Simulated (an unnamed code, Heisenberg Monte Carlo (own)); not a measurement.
# From J_ij to an ordering temperature, by hand: FeBiO3

Task: from a short table of exchange couplings for FeBiO3, derive the molecular field and what follows from it.

Program: the unnamed code. Level of theory: PBEsol with U = 4.5 eV on Fe d; plane-wave spin-polarised DFT, collinear, default PAW files, exchange couplings from one run's states. Results are calculated unless marked as measured.

**What experiment says.**

For BiFeO3, rhombohedrally distorted perovskite (large flux-grown single crystal), “On the room temperature multiferroic BiFeO3: Magnetic, dielectric and thermal properties” (2009, arxiv:0910.0385) gives, by SQUID dc magnetisation: ordering temperature (Neel temperature, midpoint of susceptibility step) about 635 K [midpoint of a step-like susceptibility anomaly, taken as estimate of the Néel temperature].

In doubt: warnings of the run leave room for a lower electronic state (unnamed code), so energies may not be the lowest and differences between runs may mislead; couplings from runs with rigid moments are approximate, which bears on exchange couplings and what follows from them.

### Step 1. Starting point

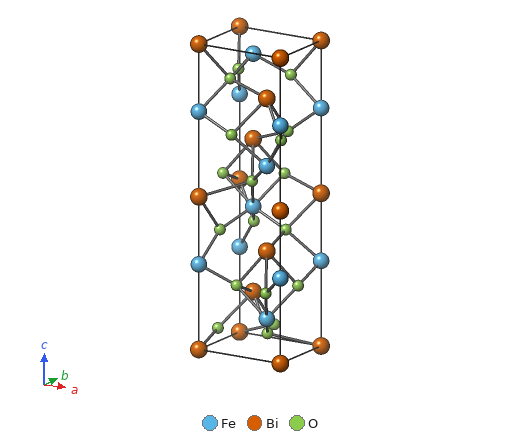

Start, viewed slightly off an axis; iron blue, bismuth orange, oxygen green. This picture shows the conventional cell, with its axes. Bonds to atoms that aren't drawn are left out. Some periodic images of atoms are drawn too.

### Step 2. The couplings

input.yaml

```yaml
crystal:
  lattice:
    - [2.7938, 1.6130011821, 4.6223333333]
    - [-2.7938, 1.6130011821, 4.6223333333]
    - [0.0, -3.2260023641, 4.6223333333]
  atoms:
    - { symbol: Fe, position: [0.2212, 0.2212, 0.2212], spin: 3.8 }
    - { symbol: Fe, position: [0.7212, 0.7212, 0.7212], spin: -3.8 }
    - { symbol: Bi, position: [0.0, 0.0, 0.0] }
    - { symbol: Bi, position: [0.5, 0.5, 0.5] }
    - { symbol: O, position: [0.3973, 0.5233, 0.9423] }
    - { symbol: O, position: [0.9423, 0.3973, 0.5233] }
    - { symbol: O, position: [0.5233, 0.9423, 0.3973] }
    - { symbol: O, position: [0.4423, 0.0233, 0.8973] }
    - { symbol: O, position: [0.0233, 0.8973, 0.4423] }
    - { symbol: O, position: [0.8973, 0.4423, 0.0233] }
magnetization:
  spin_polarized: true
kpoints:
  mp_grid: { grid: [8, 8, 8] }
  band_path:
    path:
      - [0.0, 0.0, 0.0]
      - [-0.5, -0.5, -0.5]
      - [-0.2478478898, -0.7521521102, -0.5]
      - [0.2478478898, -0.5, -0.2478478898]
      - [0.0, -0.5, 0.0]
      - [0.0, 0.0, 0.0]
      - [0.3739239449, -0.3739239449, 0.0]
    npoints: 11
hamiltonian:
  xc: pbesol
  hubbard:
    sites: [{ species: Fe, l: d, u_eff: 4.5, starting_ns: occupation_matrices }]
    projectors: ortho-atomic
scf:
  occupations: { method: fermi_dirac, width: 0.05 }
  lower_state_search: "off"
output:
  write_bands: true
  eigenstates:
    nscf_kmesh: { grid: [8, 8, 8] }
    top_band: c73
    exchange_couplings: { magnetic: [{ species: Fe }] }
checkpoint:
  read: ground.run
```

On the command line:

```sh
$ dft run input.yaml --threads 4 --pin off --max-ram 15360MiB --backend cpu --events-out ev --progress --plain --runs-dir out
```

Numbers of over 12 decimals in the logs are rounded to 6 here.

Log:

```text
[...]
k-point 1 ↑: bands = [... 45 lower, 9.9495, 10.1557, 10.2491, 10.4063, 13.2828, 13.3029, 13.3408, 14.3270, ... 11 higher]
  k-point 2 ↑: bands = [... 45 lower, 9.9431, 10.2666, 10.3634, 10.5479, 13.2736, 13.3297, 13.4178, 14.1554, ... 11 higher]
  k-point 89 ↓: bands = [... 45 lower, 10.2364, 10.5976, 10.5976, 10.6040, 13.1011, 13.3847, 13.3847, 14.0449, ... 11 higher]
Occupation matrices written to <dir>
[key lines of the parts left out:]
SCF converged after 15 iterations
Magnetization: 0.0000 μB (49.0000 up, 49.0000 down)
Free energy (F): -36740.102853 eV
Fermi energy:    11.955428 eV
```

Wall time 37 min (4 threads of Arm Neoverse V1, shared host); peak memory 3.6 GiB.

This run about the antiferromagnetic state, at constrained moments, gave the couplings below. The convention is E = −Σ J_ij e_i·e_j over ordered pairs of unit vectors, so every pair counts twice and J > 0 favours parallel moments. The Fe atoms that carry the moments see the same couplings, so one of them stands for all; s is +1 for neighbours whose moment is parallel in this state and −1 for opposed ones.

| distance (Å) | neighbours z | s | J (meV) |
| --- | --- | --- | --- |
| 3.97 | 6 | -1 | -17.1 |
| 5.59 | 6 | +1 | -0.446 |
| 5.64 | 6 | +1 | 0.143 |

Shells beyond 5.64 Å are left out: from this cut on the running sum stays, over the next shells, within 2.5 % of the sum out to 11.9 Å, so closeness to the program's value is partly built in; the exercise shows the formula.

### Step 3. The molecular field

In mean field each spin sees h = 2 J₀ m along its own direction, with J₀ = Σ z s J (the 2 comes from counting each pair twice). For classical unit spins m = coth x − 1/x with x = h/k_BT, which is x/3 for small x, so order sets in at k_BT = 2 J₀/3.

| distance (Å) | z × s × J | term (meV) | running J₀ (meV) | 2 J₀/3k_B (K) |
| --- | --- | --- | --- | --- |
| 3.97 | 6 × (-1) × (-17.1) | 103 | 103 | 794 |
| 5.59 | 6 × (+1) × (-0.446) | -2.68 | 99.9 | 773 |
| 5.64 | 6 × (+1) × (0.143) | 0.858 | 101 | 780 |

With k_B = 0.08617 meV/K: T = 2 × 100.8 / (3 × 0.08617) = 780 K. The program, summing all shells, gives 799 K.

### Step 4. Energies of other orders

The energy of a collinear order is −Σ z s J a spin, with the signs s of that order. Summed by program over every pair out to 11.9 Å, against the free energies of self-consistent runs at a smearing of 0.05 eV (meV a magnetic atom, above «antiferro +−»; q in fractions of the reciprocal vectors of the smallest cell):

| typed order | from the couplings | self-consistent | largest moment (μB) |
| --- | --- | --- | --- |
| antiferro q=(0,1/2,1/2) +−+− | 66.2 | 75.4 | 3.80 |
| antiferro q=(0,0,1/2) +−+− | 104 | 117 | 3.82 |
| antiferro q=(1/2,1/2,1/2) +−+− | 109 | 120 | 3.82 |
| ferro ++ | 206 | 270 | 3.88 |

### Step 5. Summary of results

| Quantity | Value |
| --- | --- |
| J₀ from the table | 101 meV |
| mean-field temperature by hand | 780 K |
| mean-field temperature of the program | 799 K |

**Reading.** The table gives J₀ = 101 meV and a mean-field temperature of 780 K, 2.4 % from the program's value. Summed by distance, the neighbours at 3.97 Å support the order most, with 103 meV. The couplings miss the energies of the other orders by up to 24 %; leaving out the last 1 Å of pairs moves the sums by up to 0.0443 meV. Fluctuations lower the estimate: 535 K by Tyablikov, 550 K by Monte Carlo (own code), smoothed heat-capacity peak and 603 K by its susceptibility peak, against 799 K in mean field.

To bear in mind: The temperatures are classical; the common factor (S+1)/S = 1.4 would raise each of them, so which level comes nearest to experiment can rest on a cancellation. On simple test lattices, Monte Carlo cells of this size put the heat-capacity peak about 5 % under the transition. Couplings at another state differ pair by pair by 15 % of their summed size (both at rigid moments); this tests the other formula, not the couplings tabled. In sibling runs with other settings (the kind of rotation, the Hubbard U, the functional and Hund's J; 6 of 6 at rigid moments) the mean-field temperature, where this order stays the lowest by its couplings, runs from 815 to 1151 K. This exercise is set only for crystals whose listed pairs give the program's mean-field value within 4 %, so that agreement is no test of the method. Temperatures are for classical spins of fixed length. The cell is a database entry; whether it is the phase that this substance takes at low temperature was not checked, so the results belong to this structure alone. Left out of this account: 1 Monte Carlo run that failed a check (kept pairs that miss the full mean field or do not join the spins in all directions, a cold end out of equilibrium, or a doubtful anisotropy). The program's own search for lower states was off in the run that this rests on.

Comparison with the measured values:

| quantity | measured | mean field, by hand | Tyablikov | Monte Carlo (own code), smoothed heat-capacity peak | its susceptibility peak |
| --- | --- | --- | --- | --- | --- |
| ordering temperature (K) | 635 | 780 (+22.8 %) | 535 (-15.8 %) | 550 (-13.3 %) | 603 (-5.0 %) |

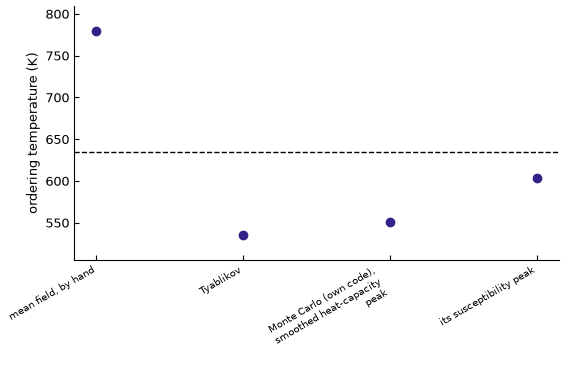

The ordering temperature by level; the dashed line is the measured value.

Measured values from arxiv:0910.0385 (2009).

How well it matches: For the ordering temperature, of the levels listed nearest comes its susceptibility peak (-5.0 %) and farthest mean field, by hand (+22.8 %). No cell relaxation is part of this session.

[Logs and program files are shortened in this print: banners, set-up blocks, solver, clock and traceback lines can be left out without a mark of their own.]

[Logs are printed without paths, hosts, clocks, repeated set-up lines and the standing remarks that a program may print on its own settings, such as how far it seeks lower states.]

[Hosts, paths, dates, database ids (printed as entryN), source tags and the programs' standing remarks are cut or masked in the printed files.]

[Where a cell is said to come from a database of computed structures, the database is the Materials Project.]
